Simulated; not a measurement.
# Photoemission and inverse photoemission of 1H-WTe₂ monolayer

1H-WTe₂ monolayer, a = 3.561 Å in the plane. Calculated with the r²SCAN functional (a plane-wave cutoff of 500 eV and 12 × 12 × 1 k-points). Each shell's density of states is weighted with its atomic cross section and its angular factor (linearly polarised light, analyser at 10°) and broadened (Gaussian of 0.35 eV, Lorentzian of 0.05 eV). Atoms further below the surface count less. The inverse spectrum is the broadened density of empty states without matrix elements.

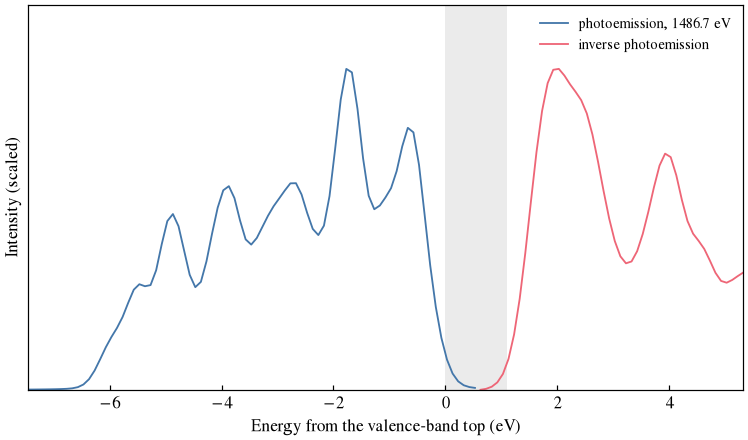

The levels leave a gap of 1.1 eV (shaded). Read at a tenth of each curve's maximum in the plot, the two spectra stand 1.1 eV apart. By the density of states the highest filled states are mostly W 5d (63 %) with Te 5p (32 %); the lowest empty ones are mostly W 5d (64 %) with Te 5p (28 %).

r²SCAN as a rule gives too small a gap. The run has no spin–orbit coupling, which matters for W and Te. The stable form of such sheets is the distorted 1T′ one, which has next to no gap.

Cost of the run (SCF, states at listed k-points, fields at the nuclei and DOS, r2SCAN, Te2W, 3 atoms, k-mesh 12×12×1, cutoff 500 eV): 34 s of wall time on 2 threads of Arm Neoverse V2, shared host.
